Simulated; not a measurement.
# LiNH (quartet): wave-function methods side by side at angle Li2–N1–H3 = 73.3°, 6-31G

How much of the correlation energy of LiNH (quartet) does each wave-function method recover here?

Method: 6-31G, core rule «outside noble gas», up to 2 orbitals frozen; program: unnamed code, Gaussian basis.

To be run: UHF; CCSD(T) on ROHF; CCSD(T) on UHF; BCCD(T) on ROHF; CISD as a restricted active space (open shells left free, so some higher excitations enter); CCSDT(Q) on ROHF; CCSDT(Q) on UHF; CCSDTQ on ROHF; CCSDTQ on UHF; CASSCF and MRCISD+Q, 5 electrons in 5 orbitals; CASSCF and NEVPT2, 5 electrons in 5 orbitals; Full CI.

24 further runs of the same task are left out: 14 for a known fault of the program, 5 that didn't finish, 5 set aside as unsound or not needed. Runs told in other sessions of the task aren't counted.

### Step 1. The system

The geometry derives from a PBE0/def2-TZVP stationary point (not a proven minimum). One angle is set to the value named; bond lengths are kept.

3 atoms, charge 0, spin multiplicity 4.

Atoms are counted from 1 here; the program's logs count them from 0.

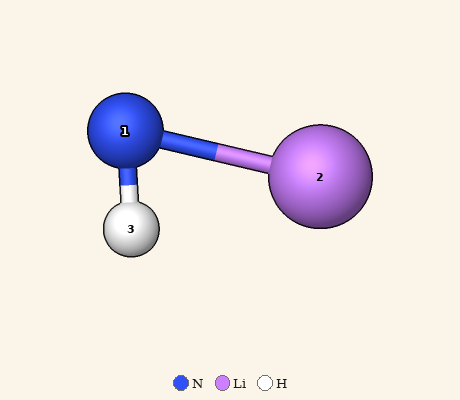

The geometry (nitrogen blue, lithium purple, hydrogen white); atoms are numbered from 1 in the order of the file.

In the tables R marks a restricted open-shell determinant and U an unrestricted one; 'pair' is the active space of 5 electrons in 5 orbitals; energies count from the table's Hartree-Fock row.

### Step 2. UHF

File in.yaml:

```yaml
crystal:
  periodic: [false, false, false]
  atoms:
    - {symbol: N, position_ang: [-0.573279, 0.000000, 0.369789]}
    - {symbol: Li, position_ang: [1.119487, 0.000000, -0.889663]}
    - {symbol: H, position_ang: [0.257339, 0.000000, 0.987786]}
basis:
  gaussian: {orbitals: 6-31G}
magnetization: {spin_polarized: true, initial_magnetization: 3}
hamiltonian: {xc: hf}
output: {orbitals: {seedname: orbitals}}
```

Launch:

```sh
$ dft run in.yaml --threads 1 --pin off --events-out ev --progress --plain --max-ram 2393MiB
```

The program printed:

```text
Functional definition: HF
  name "HF"
  cite "Fock, Z. Phys. 61, 126 (1930) doi:10.1007/BF01340294"
  parent pbe
  exchange = exact_x
  correlation = 0
290 factors; integrals over basis functions are off by at most 2.5e-4 eV
mean field evaluation 1: about -1696.2390 eV, gradient 7.0e0 eV
mean field evaluation 2: about -1696.2472 eV, gradient 6.9e0 eV
mean field evaluation 4: about -1696.7922 eV, gradient 6.5e-1 eV
mean field evaluation 8: about -1696.8144 eV, gradient 9.6e-3 eV
mean field evaluation 16: about -1683.3325 eV, gradient 7.6e0 eV
mean field -1696.81440622 eV, -62.3567792864 hartree, gradient 5.6e-5 eV, S^2 3.762842; 0 other end points of the search recorded, 0 dependent functions left out
reference -1696.81440622 eV, -62.3567792864 hartree; 7, 4 occupied and 13, 16 virtual orbitals, 290 factors
Total energy: -1696.81440622 eV, -62.3567792864 hartree
```

Wall time 0.09 s (1 thread of AMD EPYC 9B45, shared host).

From the report: ⟨S²⟩ of the determinant 3.763 (pure quartet: 3.75).

### Step 3. CCSD(T) on ROHF

in.yaml: that of step 2 with these lines changed.

```diff
@@ -8,4 +8,4 @@
   gaussian: {orbitals: 6-31G}
-magnetization: {spin_polarized: true, initial_magnetization: 3}
-hamiltonian: {xc: hf}
-output: {orbitals: {seedname: orbitals}}
+magnetization: {spin_polarized: false, initial_magnetization: 3}
+correlation: {method: ccsd_t, electrons: outside_noble_gas}
+output: {forces: true}
```

Same command.

The program printed, shortened:

```text
Functional definition: HF
  name "HF"
  cite "Fock, Z. Phys. 61, 126 (1930) doi:10.1007/BF01340294"
  parent pbe
[...]
290 factors; integrals over basis functions are off by at most 2.5e-4 eV
[...]
mean field -1696.68980613 eV, -62.3522003177 hartree, gradient 4.3e-6 eV, S^2 3.750000; 3 other end points of the search recorded, 0 dependent functions left out
[...]
determinant -1696.68980613 eV, -62.3522003177 hartree, with singles and doubles -1698.77926846 eV, -62.4289866419 hartree
determinant -1694.96564563 eV, -62.2888385881 hartree, with singles and doubles -1697.06716998 eV, -62.3660681833 hartree
determinant -1694.90382023 eV, -62.2865665465 hartree, with singles and doubles -1696.97353881 eV, -62.3626273014 hartree
determinant -1693.85390991 eV, -62.2479830538 hartree, with singles and doubles -1696.02308051 eV, -62.3276986030 hartree
2 core orbitals not correlated: weight in the atoms' cores, before any rotation towards them, 1.000 or more for the frozen orbitals, at most 0.000 for the correlated occupied ones
reference -1696.68980613 eV, -62.3522003177 hartree; 5, 2 occupied and 13, 16 virtual orbitals, 290 factors
second order -1.62472974 eV of doubles, -0.06546040 eV of singles
cycle   1  -2.08944087 eV  change    2.1e-5 eV  update   4.9e-4
[...]
cycle  10  -2.08961223 eV  change   -6.2e-7 eV  update   5.4e-7
perturbative correction -0.01956081 eV, -0.0007188464 hartree
[...]
Total energy: -1698.79897917 eV, -62.4297109971 hartree
Atom 0 at    -0.573279     0.000000     0.369789 Å, force    -1.012541     0.000000    -0.598090 eV/Å
Atom 1 at     1.119487     0.000000    -0.889663 Å, force     0.389712    -0.000000    -0.699070 eV/Å
Atom 2 at     0.257339     0.000000     0.987786 Å, force     0.622829    -0.000000     1.297160 eV/Å
Dipole moment:    -0.416048     0.000000     0.291003 e Å
```

Run time: 0.42 s. Hardware: 1 thread of AMD EPYC 9B45, shared host.

From the report: correlation -2.1092 eV; T1 0.020; largest double amplitude 0.03.

### Step 4. CCSD(T) on UHF

in.yaml: that of step 3 with these lines changed.

```diff
@@ -8,3 +8,3 @@
   gaussian: {orbitals: 6-31G}
-magnetization: {spin_polarized: false, initial_magnetization: 3}
+magnetization: {spin_polarized: true, initial_magnetization: 3}
 correlation: {method: ccsd_t, electrons: outside_noble_gas}
```

Launched as before.

The program printed, shortened:

```text
Functional definition: HF
  name "HF"
  cite "Fock, Z. Phys. 61, 126 (1930) doi:10.1007/BF01340294"
  parent pbe
[...]
290 factors; integrals over basis functions are off by at most 2.5e-4 eV
[...]
mean field -1696.81440622 eV, -62.3567792864 hartree, gradient 1.9e-6 eV, S^2 3.762842; 10 other end points of the search recorded, 0 dependent functions left out
determinant -1696.81440622 eV, -62.3567792864 hartree, with singles and doubles -1698.78021711 eV, -62.4290215041 hartree
determinant -1695.09742493 eV, -62.2936813880 hartree, with singles and doubles -1697.06795978 eV, -62.3660972078 hartree
determinant -1695.02620655 eV, -62.2910641608 hartree, with singles and doubles -1696.97488138 eV, -62.3626766398 hartree
determinant -1693.96532899 eV, -62.2520776293 hartree, with singles and doubles -1696.02355267 eV, -62.3277159547 hartree
[...]
determinant -1691.16349911 eV, -62.1491122806 hartree, with singles and doubles -1693.08224785 eV, -62.2196249961 hartree
2 core orbitals not correlated: weight in the atoms' cores, before any rotation towards them, 1.000 or more for the frozen orbitals, at most 0.000 for the correlated occupied ones
reference -1696.81440622 eV, -62.3567792864 hartree; 5, 2 occupied and 13, 16 virtual orbitals, 290 factors
second order -1.59536220 eV of doubles, -0.00000000 eV of singles
cycle   1  -1.96578297 eV  change    2.8e-5 eV  update   4.8e-4
[...]
cycle  10  -1.96592403 eV  change   -5.3e-7 eV  update   5.0e-7
perturbative correction -0.01954628 eV, -0.0007183126 hartree
[...]
Total energy: -1698.79987653 eV, -62.4297439745 hartree
Atom 0 at    -0.573279     0.000000     0.369789 Å, force    -1.012436     0.000000    -0.598000 eV/Å
Atom 1 at     1.119487     0.000000    -0.889663 Å, force     0.389703    -0.000000    -0.699039 eV/Å
Atom 2 at     0.257339     0.000000     0.987786 Å, force     0.622733    -0.000000     1.297039 eV/Å
Dipole moment:    -0.416124     0.000000     0.290980 e Å
```

Wall time 0.42 s (1 thread of AMD EPYC 9B45, shared host).

From the report: ⟨S²⟩ of the determinant 3.763 (pure quartet: 3.75); correlation -1.9855 eV; T1 0.012; largest double amplitude 0.03.

### Step 5. BCCD(T) on ROHF

in.yaml: that of step 4 with these lines changed.

```diff
@@ -8,4 +8,3 @@
   gaussian: {orbitals: 6-31G}
-magnetization: {spin_polarized: true, initial_magnetization: 3}
-correlation: {method: ccsd_t, electrons: outside_noble_gas}
-output: {forces: true}
+magnetization: {spin_polarized: false, initial_magnetization: 3}
+correlation: {method: bccd_t, electrons: outside_noble_gas}
```

Launched as before.

The program printed, shortened:

```text
Functional definition: HF
  name "HF"
  cite "Fock, Z. Phys. 61, 126 (1930) doi:10.1007/BF01340294"
  parent pbe
[...]
290 factors; integrals over basis functions are off by at most 2.5e-4 eV
[...]
mean field -1696.68980613 eV, -62.3522003177 hartree, gradient 4.3e-6 eV, S^2 3.750000; 3 other end points of the search recorded, 0 dependent functions left out
[...]
determinant -1696.68980613 eV, -62.3522003177 hartree, with singles and doubles -1698.77926846 eV, -62.4289866419 hartree
determinant -1694.96564563 eV, -62.2888385881 hartree, with singles and doubles -1697.06716998 eV, -62.3660681833 hartree
determinant -1694.90382023 eV, -62.2865665465 hartree, with singles and doubles -1696.97353881 eV, -62.3626273014 hartree
determinant -1693.85390991 eV, -62.2479830538 hartree, with singles and doubles -1696.02308051 eV, -62.3276986030 hartree
2 core orbitals not correlated: weight in the atoms' cores, before any rotation towards them, 1.000 or more for the frozen orbitals, at most 0.000 for the correlated occupied ones
reference -1696.68980613 eV, -62.3522003177 hartree; 5, 2 occupied and 13, 16 virtual orbitals, 290 factors
second order -1.62472974 eV of doubles, -0.06546040 eV of singles
cycle   1  -2.08856123 eV  change    9.0e-4 eV  update   3.4e-3
[...]
cycle   9  -2.08684410 eV  change    1.9e-6 eV  update   5.4e-6
perturbative correction -0.02191391 eV, -0.0008053214 hartree
Total energy: -1698.79856414 eV, -62.4296957453 hartree
```

Run time: 0.33 s. Hardware: 1 thread of AMD EPYC 9B45, shared host.

From the report: correlation -2.1088 eV; largest double amplitude 0.03.

### Step 6. CISD as a restricted active space (open shells left free, so some higher excitations enter)

in.yaml: that of step 5 with these lines changed.

```diff
@@ -9,2 +9,2 @@
 magnetization: {spin_polarized: false, initial_magnetization: 3}
-correlation: {method: bccd_t, electrons: outside_noble_gas}
+correlation: {active_space: {ras: {orbitals: [2, 3, 13], electrons: 7, max_holes: 2, max_particles: 2}, fixed_orbitals: true}}
```

Same command.

The program printed:

```text
Functional definition: HF
  name "HF"
  cite "Fock, Z. Phys. 61, 126 (1930) doi:10.1007/BF01340294"
  parent pbe
  exchange = exact_x
  correlation = 0
290 factors; integrals over basis functions are off by at most 2.5e-4 eV
mean field evaluation 1: about -1696.1193 eV, gradient 9.1e0 eV
mean field evaluation 2: about -1696.1286 eV, gradient 9.1e0 eV
mean field evaluation 4: about -1696.6742 eV, gradient 1.0e0 eV
mean field evaluation 8: about -1696.6898 eV, gradient 3.4e-3 eV
mean field -1696.68980613 eV, -62.3522003177 hartree, gradient 4.3e-6 eV, S^2 3.750000; 0 other end points of the search recorded, 0 dependent functions left out
reference -1696.68980613 eV, -62.3522003177 hartree; 7, 4 occupied and 13, 16 virtual orbitals, 290 factors
state -1698.74021330 eV, -62.4275513912 hartree
Total energy: -1698.74021330 eV, -62.4275513912 hartree
```

Run time: 0.24 s. Hardware: 1 thread of AMD EPYC 9B45, shared host.

From the report: 5,080 determinants.

### Step 7. CCSDT(Q) on ROHF

in.yaml: that of step 6 with these lines changed.

```diff
@@ -9,2 +9,2 @@
 magnetization: {spin_polarized: false, initial_magnetization: 3}
-correlation: {active_space: {ras: {orbitals: [2, 3, 13], electrons: 7, max_holes: 2, max_particles: 2}, fixed_orbitals: true}}
+correlation: {method: ccsdt_q, electrons: outside_noble_gas}
```

The command is unchanged.

The program printed, shortened:

```text
Functional definition: HF
  name "HF"
  cite "Fock, Z. Phys. 61, 126 (1930) doi:10.1007/BF01340294"
  parent pbe
[...]
447 factors; integrals over basis functions are off by at most 1.3e-7 eV
[...]
mean field -1696.68980773 eV, -62.3522003765 hartree, gradient 4.3e-6 eV, S^2 3.750000; 3 other end points of the search recorded, 0 dependent functions left out
[...]
determinant -1696.68980773 eV, -62.3522003765 hartree, with singles and doubles -1698.77926889 eV, -62.4289866577 hartree
determinant -1694.96565757 eV, -62.2888390265 hartree, with singles and doubles -1697.06718003 eV, -62.3660685526 hartree
determinant -1694.90385180 eV, -62.2865677064 hartree, with singles and doubles -1696.97356759 eV, -62.3626283588 hartree
determinant -1693.85402098 eV, -62.2479871356 hartree, with singles and doubles -1696.02318500 eV, -62.3277024428 hartree
2 core orbitals not correlated: weight in the atoms' cores, before any rotation towards them, 1.000 or more for the frozen orbitals, at most 0.000 for the correlated occupied ones
reference -1696.68980773 eV, -62.3522003765 hartree; 5, 2 occupied and 13, 16 virtual orbitals, 447 factors
second order -1.62474695 eV of doubles, -0.06545920 eV of singles
cycle   1  -1.95934219 eV  change   -2.7e-1 eV  update   4.1e-2
[...]
cycle  17  -2.11445093 eV  change   -6.1e-8 eV  update   7.8e-7
perturbative correction -0.00236937 eV, -0.0000870727 hartree
Total energy: -1698.80662803 eV, -62.4299920876 hartree
```

Run time: 1.1 s. Hardware: 1 thread of AMD EPYC 9B45, shared host.

From the report: correlation -2.1168 eV; T1 0.020; largest double amplitude 0.03.

### Step 8. CCSDT(Q) on UHF

in.yaml: that of step 7 with these lines changed.

```diff
@@ -8,3 +8,3 @@
   gaussian: {orbitals: 6-31G}
-magnetization: {spin_polarized: false, initial_magnetization: 3}
+magnetization: {spin_polarized: true, initial_magnetization: 3}
 correlation: {method: ccsdt_q, electrons: outside_noble_gas}
```

Launched as before.

The program printed, shortened:

```text
Functional definition: HF
  name "HF"
  cite "Fock, Z. Phys. 61, 126 (1930) doi:10.1007/BF01340294"
  parent pbe
[...]
447 factors; integrals over basis functions are off by at most 1.3e-7 eV
[...]
mean field -1696.81440479 eV, -62.3567792341 hartree, gradient 1.9e-6 eV, S^2 3.762842; 10 other end points of the search recorded, 0 dependent functions left out
determinant -1696.81440479 eV, -62.3567792341 hartree, with singles and doubles -1698.78021761 eV, -62.4290215226 hartree
determinant -1695.09743310 eV, -62.2936816881 hartree, with singles and doubles -1697.06796979 eV, -62.3660975759 hartree
determinant -1695.02623380 eV, -62.2910651620 hartree, with singles and doubles -1696.97491018 eV, -62.3626776983 hartree
determinant -1693.96543456 eV, -62.2520815091 hartree, with singles and doubles -1696.02365697 eV, -62.3277197877 hartree
determinant -1693.54824410 eV, -62.2367500423 hartree, with singles and doubles -1695.53965096 eV, -62.3099328947 hartree
determinant -1693.07375711 eV, -62.2193129671 hartree, with singles and doubles -1695.04181649 eV, -62.2916378154 hartree
determinant -1691.16355827 eV, -62.1491144544 hartree, with singles and doubles -1693.08231307 eV, -62.2196273930 hartree
2 core orbitals not correlated: weight in the atoms' cores, before any rotation towards them, 1.000 or more for the frozen orbitals, at most 0.000 for the correlated occupied ones
reference -1696.81440479 eV, -62.3567792341 hartree; 5, 2 occupied and 13, 16 virtual orbitals, 447 factors
second order -1.59537903 eV of doubles, -0.00000000 eV of singles
cycle   1  -1.83889211 eV  change   -2.4e-1 eV  update   3.9e-2
[...]
cycle  17  -1.99083193 eV  change   -2.7e-9 eV  update   8.3e-7
perturbative correction -0.00238152 eV, -0.0000875193 hartree
Total energy: -1698.80761825 eV, -62.4300284774 hartree
```

It took 1.1 s on 1 thread of AMD EPYC 9B45, shared host.

From the report: ⟨S²⟩ of the determinant 3.763 (pure quartet: 3.75); correlation -1.9932 eV; T1 0.013; largest double amplitude 0.03.

### Step 9. CCSDTQ on ROHF

in.yaml: that of step 8 with these lines changed.

```diff
@@ -8,3 +8,3 @@
   gaussian: {orbitals: 6-31G}
-magnetization: {spin_polarized: true, initial_magnetization: 3}
-correlation: {method: ccsdt_q, electrons: outside_noble_gas}
+magnetization: {spin_polarized: false, initial_magnetization: 3}
+correlation: {method: ccsdtq, electrons: outside_noble_gas}
```

Same command.

The program printed, shortened:

```text
Functional definition: HF
  name "HF"
  cite "Fock, Z. Phys. 61, 126 (1930) doi:10.1007/BF01340294"
  parent pbe
[...]
447 factors; integrals over basis functions are off by at most 1.3e-7 eV
[...]
mean field -1696.68980773 eV, -62.3522003765 hartree, gradient 4.3e-6 eV, S^2 3.750000; 3 other end points of the search recorded, 0 dependent functions left out
[...]
determinant -1696.68980773 eV, -62.3522003765 hartree, with singles and doubles -1698.77926889 eV, -62.4289866577 hartree
determinant -1694.96565757 eV, -62.2888390265 hartree, with singles and doubles -1697.06718003 eV, -62.3660685526 hartree
determinant -1694.90385180 eV, -62.2865677064 hartree, with singles and doubles -1696.97356759 eV, -62.3626283588 hartree
determinant -1693.85402098 eV, -62.2479871356 hartree, with singles and doubles -1696.02318500 eV, -62.3277024428 hartree
2 core orbitals not correlated: weight in the atoms' cores, before any rotation towards them, 1.000 or more for the frozen orbitals, at most 0.000 for the correlated occupied ones
reference -1696.68980773 eV, -62.3522003765 hartree; 5, 2 occupied and 13, 16 virtual orbitals, 447 factors
second order -1.62474695 eV of doubles, -0.06545920 eV of singles
cycle   1  -1.95934219 eV  change   -2.7e-1 eV  update   4.1e-2
[...]
cycle  20  -2.11724997 eV  change   -5.8e-8 eV  update   7.9e-7
Total energy: -1698.80705770 eV, -62.4300078779 hartree
```

It took 8 s on 1 thread of AMD EPYC 9B45, shared host.

From the report: correlation -2.1172 eV; T1 0.020; largest double amplitude 0.03.

### Step 10. CCSDTQ on UHF

in.yaml: that of step 9 with these lines changed.

```diff
@@ -8,3 +8,3 @@
   gaussian: {orbitals: 6-31G}
-magnetization: {spin_polarized: false, initial_magnetization: 3}
+magnetization: {spin_polarized: true, initial_magnetization: 3}
 correlation: {method: ccsdtq, electrons: outside_noble_gas}
```

Same command.

The program printed, shortened:

```text
Functional definition: HF
  name "HF"
  cite "Fock, Z. Phys. 61, 126 (1930) doi:10.1007/BF01340294"
  parent pbe
[...]
447 factors; integrals over basis functions are off by at most 1.3e-7 eV
[...]
mean field -1696.81440479 eV, -62.3567792341 hartree, gradient 1.9e-6 eV, S^2 3.762842; 10 other end points of the search recorded, 0 dependent functions left out
determinant -1696.81440479 eV, -62.3567792341 hartree, with singles and doubles -1698.78021761 eV, -62.4290215226 hartree
determinant -1695.09743310 eV, -62.2936816881 hartree, with singles and doubles -1697.06796979 eV, -62.3660975759 hartree
determinant -1695.02623380 eV, -62.2910651620 hartree, with singles and doubles -1696.97491018 eV, -62.3626776983 hartree
determinant -1693.96543456 eV, -62.2520815091 hartree, with singles and doubles -1696.02365697 eV, -62.3277197877 hartree
determinant -1693.54824410 eV, -62.2367500423 hartree, with singles and doubles -1695.53965096 eV, -62.3099328947 hartree
determinant -1693.07375711 eV, -62.2193129671 hartree, with singles and doubles -1695.04181649 eV, -62.2916378154 hartree
determinant -1691.16355827 eV, -62.1491144544 hartree, with singles and doubles -1693.08231307 eV, -62.2196273930 hartree
2 core orbitals not correlated: weight in the atoms' cores, before any rotation towards them, 1.000 or more for the frozen orbitals, at most 0.000 for the correlated occupied ones
reference -1696.81440479 eV, -62.3567792341 hartree; 5, 2 occupied and 13, 16 virtual orbitals, 447 factors
second order -1.59537903 eV of doubles, -0.00000000 eV of singles
cycle   1  -1.83889211 eV  change   -2.4e-1 eV  update   3.9e-2
[...]
cycle  20  -1.99361251 eV  change   -9.1e-8 eV  update   8.0e-7
Total energy: -1698.80801730 eV, -62.4300431424 hartree
```

Wall time 8 s (1 thread of AMD EPYC 9B45, shared host).

From the report: ⟨S²⟩ of the determinant 3.763 (pure quartet: 3.75); correlation -1.9936 eV; T1 0.013; largest double amplitude 0.03.

### Step 11. CASSCF and MRCISD+Q, 5 electrons in 5 orbitals

in.yaml: that of step 10 with these lines changed.

```diff
@@ -8,3 +8,3 @@
   gaussian: {orbitals: 6-31G}
-magnetization: {spin_polarized: true, initial_magnetization: 3}
-correlation: {method: ccsdtq, electrons: outside_noble_gas}
+magnetization: {spin_polarized: false, initial_magnetization: 3}
+correlation: {method: fic_mrcisd_q, electrons: outside_noble_gas, active_space: {window: {electrons: 5, orbitals: 5}}}
```

Launched as before.

The program printed, shortened:

```text
Functional definition: HF
  name "HF"
  cite "Fock, Z. Phys. 61, 126 (1930) doi:10.1007/BF01340294"
  parent pbe
[...]
290 factors; integrals over basis functions are off by at most 2.5e-4 eV
[...]
mean field -1696.68980613 eV, -62.3522003177 hartree, gradient 4.3e-6 eV, S^2 3.750000; 0 other end points of the search recorded, 0 dependent functions left out
reference -1696.68980613 eV, -62.3522003177 hartree; 7, 4 occupied and 13, 16 virtual orbitals, 290 factors
state -1697.34520974 eV, -62.3762859561 hartree
contracted CI cycle   1: correlation 0.00000000 eV, 0.0000000000 hartree, residual 9.81e0 eV
contracted CI cycle   2: correlation -1.33166464 eV, -0.0489377727 hartree, residual 2.06e0 eV
contracted CI cycle   3: correlation -1.40420181 eV, -0.0516034646 hartree, residual 5.68e-1 eV
contracted CI cycle   4: correlation -1.41138983 eV, -0.0518676194 hartree, residual 2.37e-1 eV
contracted CI cycle   5: correlation -1.41272711 eV, -0.0519167638 hartree, residual 1.09e-1 eV
contracted CI cycle   6: correlation -1.41299492 eV, -0.0519266056 hartree, residual 4.19e-2 eV
contracted CI cycle   7: correlation -1.41303928 eV, -0.0519282356 hartree, residual 1.82e-2 eV
contracted CI cycle   8: correlation -1.41304726 eV, -0.0519285289 hartree, residual 7.52e-3 eV
contracted CI cycle   9: correlation -1.41304859 eV, -0.0519285777 hartree, residual 3.14e-3 eV
contracted CI cycle  10: correlation -1.41304880 eV, -0.0519285856 hartree, residual 1.24e-3 eV
state -1697.34520974 eV, -62.3762859561 hartree; corrected -1698.79495394 eV, -62.4295630726 hartree
Total energy: -1698.79495394 eV, -62.4295630726 hartree
```

It took 0.3 s on 1 thread of AMD EPYC 9B45, shared host.

From the report: 17 determinants; active occupations 1.97, 1.00, 1.00, 1.00, 0.03.

[end of part 1 of 2]
